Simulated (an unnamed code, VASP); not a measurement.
# CrAgSe2 in two plane-wave programs

Aim: how closely do two programs agree when they are given the same cell, functional and k mesh? The cell comes out of the VASP series on this material, whose earlier steps may have relaxed, scaled or displaced it; both programs get it as it stands.

Calculated with the unnamed code; plane waves, with VASP 6.6.1 beside it; single point at r2SCAN with rVV10.

In doubt: warnings of the run leave room for a lower electronic state, so energies may not be the lowest and differences between runs may mislead.

## Step 1: The starting structure

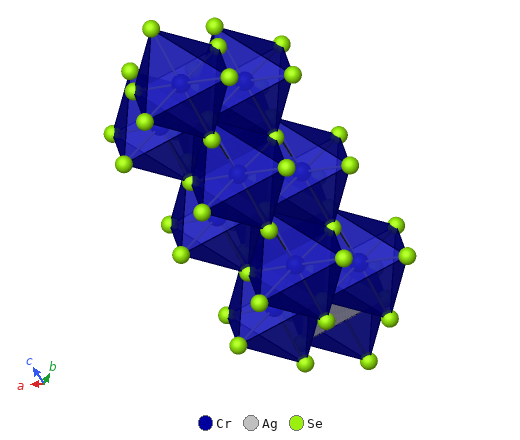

The cell as given, slightly off an axis (chromium blue, silver light grey, selenium green). Some periodic images of atoms are drawn too.

## Step 2: VASP: single point, r2SCAN with rVV10

A single point gives forces, pressure and levels at one fixed geometry, so differences don't come from the geometry; what else differs is listed under the comparison.

Lines of VASP's logs that name or quote its potential files are left out.

Input file INCAR:

```
SYSTEM = CrAgSe2
PREC = Accurate
ENCUT = 400
EDIFF = 1E-06
NELM = 100
ISMEAR = 0
SIGMA = 0.05
LREAL = .FALSE.
ALGO = Normal
METAGGA = R2SCAN
LUSE_VDW = .TRUE.
IVDW_NL = 2
BPARAM = 11.95
CPARAM = 0.0093
LASPH = .TRUE.
NBANDS = 47
ISPIN = 2
MAGMOM = 3 -3 0 0 0 0 0 0
LMAXMIX = 4
LORBIT = 11
LWAVE = .FALSE.
LCHARG = .FALSE.
KPAR = 8
ISIF = 2
```

Input file POSCAR:

```
CrAgSe2
1.0
    1.8410000000      1.0629018456      7.0766666667
   -1.8410000000      1.0629018456      7.0766666667
    0.0000000000     -4.2516073824     14.1533333334
Cr Ag Se
2 2 4
Direct
    0.0000000000      0.0000000000      0.0000000000
    0.0000000000      0.0000000000      0.5000000000
    0.1480000000      0.1480000000      0.0740000000
    0.1480000000      0.1480000000      0.5740000000
    0.2640000000      0.2640000000      0.1320000000
    0.2640000000      0.2640000000      0.6320000000
    0.7250000000      0.7250000000      0.3625000000
    0.7250000000      0.7250000000      0.8625000000
```

Input file KPOINTS:

```
Automatic mesh
0
Gamma
7 7 4
0 0 0
```

PAW data sets: Cr_pv, Ag and Se (PBE family, release 64).

Started as:

```console
$ mpirun -np 8 vasp_std
```

Numbers of over 12 decimals in the logs are rounded to 6 here.

The program printed:

```text
[banner, memory and clock lines left out]
running    8 mpi-ranks, on    1 nodes
 distrk:  each k-point on    1 cores,    8 groups
 distr:  one band on    1 cores,    1 groups

 POSCAR found type information on POSCAR CrAgSe
 POSCAR found :  3 types and       8 ions
|                                                                             |
|           W    W    AA    RRRRR   N    N  II  N    N   GGGG   !!!           |
|           W    W   A  A   R    R  NN   N  II  NN   N  G    G  !!!           |
|           W    W  A    A  R    R  N N  N  II  N N  N  G       !!!           |
|           W WW W  AAAAAA  RRRRR   N  N N  II  N  N N  G  GGG   !            |
|           WW  WW  A    A  R   R   N   NN  II  N   NN  G    G                |
|           W    W  A    A  R    R  N    N  II  N    N   GGGG   !!!           |
|                                                                             |
|     For optimal performance we recommend to set                             |
|       NCORE = 2 up to number-of-cores-per-socket                            |
|     NCORE specifies how many cores store one orbital (NPAR=cpu/NCORE).      |
|     This setting can greatly improve the performance of VASP for DFT.       |
|     The default, NCORE=1 might be grossly inefficient on modern             |
|     multi-core architectures or massively parallel machines. Do your        |
|     Unfortunately you need to use the default for GW and RPA                |
|     calculations (for HF NCORE is supported but not extensively tested      |
|     yet).                                                                   |
|                                                                             |

|                                                                             |
|               ----> ADVICE to this user running VASP <----                  |
|                                                                             |
|     You have switched on vdW-DFT.                                           |
|     This routine was written and supplied by Jiri Klimes. We recommend      |
|     that you carefully read and cite the following publications:            |
|       J. Klimes, D.R. Bowler, A. Michelides                                 |
|          J. Phys.: Cond Matt. 22 022201 (2010)                              |
|       J. Klimes, D.R. Bowler, A. Michelides                                 |
|          Phys. Rev. B. 83, 195131 (2011)                                    |
|     and references therein.                                                 |
|                                                                             |

|                                                                             |
|               ----> ADVICE to this user running VASP <----                  |
|                                                                             |
|     You enforced a specific xc type in the INCAR file but a different       |
|     [... a line on the potential file left out ...]
|     I HOPE YOU KNOW WHAT YOU ARE DOING!                                     |
|                                                                             |

 LDA part: xc-table for (None), standard interpolation
 POSCAR, INCAR and KPOINTS ok, starting setup
 FFT: planning ... GRIDC
 FFT: planning ... GRID_SOFT
 FFT: planning ... GRID
 WAVECAR not read
 entering main loop
       N       E                     dE             d eps       ncg     rms          rms(c)
Total rVV10 correction in eV:      1.8688491    83.1301529
Total rVV10 correction in eV:      1.8688491    83.1301529
Total rVV10 correction in eV:      1.8688491    83.1301529
Total rVV10 correction in eV:      1.8688491    83.1301529
Total rVV10 correction in eV:      1.8688491    83.1301529
Total rVV10 correction in eV:      1.8688491    83.1301529
Total rVV10 correction in eV:      1.8688491    83.1301529
Total rVV10 correction in eV:      1.8688491    83.1301529
DAV:   1     0.429934224976E+03    0.42993E+03   -0.30894E+04 12480   0.120E+03
DAV:   2    -0.109437831041E+03   -0.53937E+03   -0.51616E+03 12003   0.331E+02
DAV:   3    -0.149525458405E+03   -0.40088E+02   -0.39198E+02 13824   0.914E+01
DAV:   4    -0.150529527279E+03   -0.10041E+01   -0.10015E+01 13037   0.147E+01
DAV:   5    -0.150573309201E+03   -0.43782E-01   -0.43726E-01 18813   0.263E+00    0.213E+01
Total rVV10 correction in eV:      1.8365122    83.1301513
Total rVV10 correction in eV:      1.8365122    83.1301513
Total rVV10 correction in eV:      1.8365122    83.1301513
Total rVV10 correction in eV:      1.8365122    83.1301513
Total rVV10 correction in eV:      1.8365122    83.1301513
Total rVV10 correction in eV:      1.8365122    83.1301513
Total rVV10 correction in eV:      1.8365122    83.1301513
Total rVV10 correction in eV:      1.8365122    83.1301513
DAV:   6    -0.135106593433E+03    0.15467E+02   -0.67155E+01 13127   0.580E+01    0.238E+01
Total rVV10 correction in eV:      1.8518312    83.1301512
Total rVV10 correction in eV:      1.8518312    83.1301512
Total rVV10 correction in eV:      1.8518312    83.1301512
Total rVV10 correction in eV:      1.8518312    83.1301512
Total rVV10 correction in eV:      1.8518312    83.1301512
Total rVV10 correction in eV:      1.8518312    83.1301512
Total rVV10 correction in eV:      1.8518312    83.1301512
[...]
Total rVV10 correction in eV:      1.8827255    83.1301511
Total rVV10 correction in eV:      1.8827255    83.1301511
Total rVV10 correction in eV:      1.8827255    83.1301511
Total rVV10 correction in eV:      1.8827255    83.1301511
Total rVV10 correction in eV:      1.8827255    83.1301511
Total rVV10 correction in eV:      1.8827255    83.1301511
Total rVV10 correction in eV:      1.8827255    83.1301511
DAV:  11    -0.132360012299E+03   -0.90724E-03   -0.21841E-02 16966   0.104E+00    0.725E-01
Total rVV10 correction in eV:      1.8823943    83.1301511
Total rVV10 correction in eV:      1.8823943    83.1301511
Total rVV10 correction in eV:      1.8823943    83.1301511
Total rVV10 correction in eV:      1.8823943    83.1301511
Total rVV10 correction in eV:      1.8823943    83.1301511
Total rVV10 correction in eV:      1.8823943    83.1301511
Total rVV10 correction in eV:      1.8823943    83.1301511
Total rVV10 correction in eV:      1.8823943    83.1301511
DAV:  12    -0.132360189178E+03   -0.17688E-03   -0.44468E-03 13759   0.409E-01    0.364E-01
Total rVV10 correction in eV:      1.8822557    83.1301511
Total rVV10 correction in eV:      1.8822557    83.1301511
Total rVV10 correction in eV:      1.8822557    83.1301511
Total rVV10 correction in eV:      1.8822557    83.1301511
Total rVV10 correction in eV:      1.8822557    83.1301511
Total rVV10 correction in eV:      1.8822557    83.1301511
Total rVV10 correction in eV:      1.8822557    83.1301511
Total rVV10 correction in eV:      1.8822557    83.1301511
DAV:  13    -0.132360079538E+03    0.10964E-03   -0.10768E-03 13912   0.173E-01    0.168E-01
Total rVV10 correction in eV:      1.8825264    83.1301511
Total rVV10 correction in eV:      1.8825264    83.1301511
Total rVV10 correction in eV:      1.8825264    83.1301511
Total rVV10 correction in eV:      1.8825264    83.1301511
Total rVV10 correction in eV:      1.8825264    83.1301511
Total rVV10 correction in eV:      1.8825264    83.1301511
Total rVV10 correction in eV:      1.8825264    83.1301511
Total rVV10 correction in eV:      1.8825264    83.1301511
DAV:  14    -0.132359987516E+03    0.92021E-04   -0.14822E-04 15432   0.707E-02    0.595E-02
Total rVV10 correction in eV:      1.8826176    83.1301511
Total rVV10 correction in eV:      1.8826176    83.1301511
Total rVV10 correction in eV:      1.8826176    83.1301511
Total rVV10 correction in eV:      1.8826176    83.1301511
Total rVV10 correction in eV:      1.8826176    83.1301511
Total rVV10 correction in eV:      1.8826176    83.1301511
Total rVV10 correction in eV:      1.8826176    83.1301511
Total rVV10 correction in eV:      1.8826176    83.1301511
DAV:  15    -0.132360026249E+03   -0.38733E-04   -0.39148E-05 14464   0.325E-02    0.299E-02
Total rVV10 correction in eV:      1.8826900    83.1301511
Total rVV10 correction in eV:      1.8826900    83.1301511
Total rVV10 correction in eV:      1.8826900    83.1301511
Total rVV10 correction in eV:      1.8826900    83.1301511
Total rVV10 correction in eV:      1.8826900    83.1301511
Total rVV10 correction in eV:      1.8826900    83.1301511
Total rVV10 correction in eV:      1.8826900    83.1301511
Total rVV10 correction in eV:      1.8826900    83.1301511
DAV:  16    -0.132360006241E+03    0.20008E-04   -0.13285E-05 13430   0.233E-02    0.114E-02
Total rVV10 correction in eV:      1.8827108    83.1301511
Total rVV10 correction in eV:      1.8827108    83.1301511
Total rVV10 correction in eV:      1.8827108    83.1301511
Total rVV10 correction in eV:      1.8827108    83.1301511
Total rVV10 correction in eV:      1.8827108    83.1301511
Total rVV10 correction in eV:      1.8827108    83.1301511
Total rVV10 correction in eV:      1.8827108    83.1301511
Total rVV10 correction in eV:      1.8827108    83.1301511
DAV:  17    -0.132360007871E+03   -0.16298E-05   -0.20581E-06  9008   0.982E-03    0.539E-03
Total rVV10 correction in eV:      1.8827071    83.1301511
Total rVV10 correction in eV:      1.8827071    83.1301511
Total rVV10 correction in eV:      1.8827071    83.1301511
Total rVV10 correction in eV:      1.8827071    83.1301511
Total rVV10 correction in eV:      1.8827071    83.1301511
Total rVV10 correction in eV:      1.8827071    83.1301511
Total rVV10 correction in eV:      1.8827071    83.1301511
Total rVV10 correction in eV:      1.8827071    83.1301511
DAV:  18    -0.132360012890E+03   -0.50184E-05   -0.20792E-07  6837   0.342E-03    0.340E-03
Total rVV10 correction in eV:      1.8827060    83.1301511
Total rVV10 correction in eV:      1.8827060    83.1301511
Total rVV10 correction in eV:      1.8827060    83.1301511
Total rVV10 correction in eV:      1.8827060    83.1301511
Total rVV10 correction in eV:      1.8827060    83.1301511
Total rVV10 correction in eV:      1.8827060    83.1301511
Total rVV10 correction in eV:      1.8827060    83.1301511
Total rVV10 correction in eV:      1.8827060    83.1301511
DAV:  19    -0.132360010869E+03    0.20211E-05   -0.91040E-08  6858   0.178E-03    0.150E-03
Total rVV10 correction in eV:      1.8827036    83.1301511
Total rVV10 correction in eV:      1.8827036    83.1301511
Total rVV10 correction in eV:      1.8827036    83.1301511
Total rVV10 correction in eV:      1.8827036    83.1301511
Total rVV10 correction in eV:      1.8827036    83.1301511
Total rVV10 correction in eV:      1.8827036    83.1301511
Total rVV10 correction in eV:      1.8827036    83.1301511
Total rVV10 correction in eV:      1.8827036    83.1301511
DAV:  20    -0.132360011040E+03   -0.17156E-06   -0.51835E-08  6739   0.166E-03
Total rVV10 correction in eV:      1.8827002    83.1301511
Total rVV10 correction in eV:      1.8827002    83.1301511
Total rVV10 correction in eV:      1.8827002    83.1301511
Total rVV10 correction in eV:      1.8827002    83.1301511
Total rVV10 correction in eV:      1.8827002    83.1301511
Total rVV10 correction in eV:      1.8827002    83.1301511
Total rVV10 correction in eV:      1.8827002    83.1301511
Total rVV10 correction in eV:      1.8827002    83.1301511
Total rVV10 correction in eV:      1.8827025    83.1301511
Total rVV10 correction in eV:      1.8827025    83.1301511
Total rVV10 correction in eV:      1.8827025    83.1301511
Total rVV10 correction in eV:      1.8827025    83.1301511
Total rVV10 correction in eV:      1.8827025    83.1301511
Total rVV10 correction in eV:      1.8827025    83.1301511
Total rVV10 correction in eV:      1.8827025    83.1301511
Total rVV10 correction in eV:      1.8827025    83.1301511
   1 F= -.13236001E+03 E0= -.13236001E+03  d E =-.443336E-13  mag=    -0.0000
```

OUTCAR, selected parts (step 2):

```text
ion  position               nearest neighbor table
   1  0.000  0.000  0.000-   8 2.46   8 2.46   7 2.46   5 2.59   5 2.59   6 2.59   3 3.14
   2  0.000  0.000  0.500-   7 2.46   7 2.46   8 2.46   6 2.59   6 2.59   5 2.59   4 3.14
   3  0.148  0.148  0.074-   5 2.46   8 2.85   8 2.85   7 2.85   1 3.14
   4  0.148  0.148  0.574-   6 2.46   7 2.85   7 2.85   8 2.85   2 3.14
   5  0.264  0.264  0.132-   3 2.46   1 2.59   1 2.59   2 2.59
   6  0.264  0.264  0.632-   4 2.46   2 2.59   2 2.59   1 2.59
   7  0.725  0.725  0.362-   2 2.46   2 2.46   1 2.46   4 2.85   4 2.85   3 2.85
   8  0.725  0.725  0.862-   1 2.46   1 2.46   2 2.46   3 2.85   3 2.85   4 2.85

  LATTYP: Found a base centered monoclinic cell.
 ALAT       =    14.3120887986
 B/A-ratio  =     0.2572650332
 C/A-ratio  =     0.4455961085
 COS(beta)  =    -0.1485320362

 Subroutine GETGRP returns: Found  2 space group operations
 (whereof  2 operations were pure point group operations)

The static configuration has the point symmetry C_1h.

 Found     60 irreducible k-points:

   k-points           NKPTS =     60   k-points in BZ     NKDIM =     60   number of bands    NBANDS=     47

   dimension x,y,z NGX =    48 NGY =   48 NGZ =   96
   dimension x,y,z NGXF=    96 NGYF=   96 NGZF=  192

   ENCUT  =  400.0 eV  29.40 Ry    5.42 a.u.  12.05 12.05 24.10*2*pi/ulx,y,z

   NELECT =      70.0000    total number of electrons

 k-points in reciprocal lattice and weights: Automatic mesh
   0.00000000  0.00000000  0.00000000       0.005
   0.14285714 -0.00000000  0.00000000       0.020
   0.28571429 -0.00000000 -0.00000000       0.020
   0.42857143  0.00000000  0.00000000       0.020
   0.14285714  0.14285714  0.00000000       0.010
   0.28571429  0.14285714 -0.00000000       0.020
   0.42857143  0.14285714  0.00000000       0.020
  -0.42857143  0.14285714 -0.00000000       0.020
  -0.28571429  0.14285714  0.00000000       0.020
[...]
0.42857143  0.42857143  0.50000000       0.010
  -0.42857143  0.42857143  0.50000000       0.010

 average (electrostatic) potential at core
       1 -76.2854       2 -76.2854       3 -78.5425       4 -78.5425       5 -57.2748
       6 -57.2748       7 -57.7406       8 -57.7406

 E-fermi :   5.2021

 spin component 1
 k-point     1 :       0.0000    0.0000    0.0000
  band No.  band energies     occupation
    ...
     31       3.2883      1.00000
     32       3.5466      1.00000
     33       3.9123      1.00000
     34       4.9640      1.00000
     35       4.9648      1.00000
     36       6.3993      0.00000
     37       6.4586      0.00000
     38       6.4633      0.00000
     39       6.6298      0.00000
     40       6.9621      0.00000
    ...

 k-point     2 :       0.1429   -0.0000    0.0000
  band No.  band energies     occupation
    ...
     31       3.2914      1.00000
     32       3.4893      1.00000
     33       3.9831      1.00000
     34       4.2762      1.00000
     35       4.7405      1.00000
     36       5.9884      0.00000
     37       6.5372      0.00000
     38       6.6114      0.00000
     39       6.8587      0.00000
     40       7.3111      0.00000
    ...

 k-point     3 :       0.2857   -0.0000   -0.0000
  band No.  band energies     occupation
    ...
     31       3.1576      1.00000
     32       3.3127      1.00000
     33       3.6789      1.00000
     34       4.1669      1.00000
     35       4.2972      1.00000
     36       5.7974      0.00000
     37       6.6054      0.00000
     38       6.7162      0.00000
     39       6.9312      0.00000
     40       7.1817      0.00000
    ...

 k-point     4 :       0.4286    0.0000    0.0000
  band No.  band energies     occupation
    ...
     31       3.1084      1.00000
     32       3.2091      1.00000
     33       3.5461      1.00000
     34       3.6357      1.00000
     35       3.7890      1.00000
     36       6.0900      0.00000
     37       6.5561      0.00000
     38       6.6037      0.00000
     39       7.1094      0.00000
     40       7.2390      0.00000
    ...

 k-point     5 :       0.1429    0.1429    0.0000
  band No.  band energies     occupation
    ...
     31       3.6211      1.00000
     32       3.7338      1.00000
     33       3.8045      1.00000
     34       4.4048      1.00000
     35       4.6955      1.00000
     36       5.9015      0.00000
     37       6.6097      0.00000
     38       6.6660      0.00000
     39       6.8161      0.00000
     40       7.1214      0.00000
    ...

 k-point     6 :       0.2857    0.1429   -0.0000
  band No.  band energies     occupation
    ...
     31       3.2155      1.00000
     32       3.7191      1.00000
     33       3.9201      1.00000
     34       4.1718      1.00000
     35       4.3975      1.00000
     36       5.9888      0.00000
     37       6.3511      0.00000
     38       6.6122      0.00000
     39       7.0272      0.00000
     40       7.2396      0.00000
    ...

  Total        0.6752018      0.0485828      1.1726299      0.0000000     -0.1665976      0.0000000
  in kB        6.5100940      0.4684205     11.3061468      0.0000000     -1.6062838      0.0000000
  external PRESSURE =       6.0948871 kB  Pullay stress =       0.0000000 kB

  energy-cutoff  :      400.00
  volume of cell :      166.17
      direct lattice vectors                 reciprocal lattice vectors
     1.841000000  1.062901846  7.076666667     0.271591526  0.156803441  0.047103156
    -1.841000000  1.062901846  7.076666667    -0.271591526  0.156803441  0.047103156
     0.000000000 -4.251607382 14.153333333     0.000000000 -0.156803441  0.023551578

 POSITION                                       TOTAL-FORCE (eV/Angst)
 -----------------------------------------------------------------------------------
      0.00000      0.00000      0.00000         0.000000      0.034251     -1.875087
      0.00000     -2.12580      7.07667         0.000000      0.034251     -1.875087
      0.00000      0.00000      3.14204         0.000000      0.009236     -0.395688
      0.00000     -2.12580     10.21871         0.000000      0.009236     -0.395688
      0.00000      0.00000      5.60472         0.000000      0.015169      0.901068
      0.00000     -2.12580     12.68139         0.000000      0.015169      0.901068
      0.00000      0.00000     15.39175         0.000000     -0.058656      1.369707
      0.00000     -2.12580     22.46842         0.000000     -0.058656      1.369707
 -----------------------------------------------------------------------------------
    total drift:                                0.000000      0.000030      0.001682

  FREE ENERGIE OF THE ION-ELECTRON SYSTEM (eV)
  ---------------------------------------------------
  free  energy   TOTEN  =      -132.3600110401 eV

  energy  without entropy=     -132.3600110401  energy(sigma->0) =     -132.36001104

 total charge
# of ion       s       p       d       tot
------------------------------------------
    1        0.392   6.259   4.062  10.713
    2        0.392   6.259   4.062  10.713
    3        0.332   0.210   9.267   9.809
    4        0.332   0.210   9.267   9.809
    5        1.442   2.430   0.039   3.911
    6        1.442   2.430   0.039   3.911
    7        1.440   2.487   0.048   3.976
    8        1.440   2.487   0.048   3.976
--------------------------------------------------
tot          7.211  22.774  26.832  56.817

 magnetization (x)
# of ion       s       p       d       tot
------------------------------------------
    1        0.029   0.031   2.886   2.945
    2       -0.029  -0.031  -2.886  -2.945
    3       -0.002  -0.001   0.004   0.001
    4        0.002   0.001  -0.004  -0.001
    5       -0.001  -0.035   0.002  -0.034
    6        0.001   0.035  -0.002   0.034
    7        0.002   0.024  -0.004   0.021
    8       -0.002  -0.024   0.004  -0.021
--------------------------------------------------
tot          0.000   0.000   0.000   0.000

[... 1 further part left out ...]
```

The run ends at a pressure of 0.61 GPa, with forces up to 1.9 eV/Å.

[end of part 1 of 2]

[Lines on the potential files, build, host, timing and source positions are cut from VASP's logs without a mark.]

[Logs are printed without paths, hosts, clocks, repeated set-up lines and the standing remarks that a program may print on its own settings, such as how far it seeks lower states.]

[Hosts, paths, dates, database ids (printed as entryN), source tags and the programs' standing remarks are cut or masked in the printed files.]
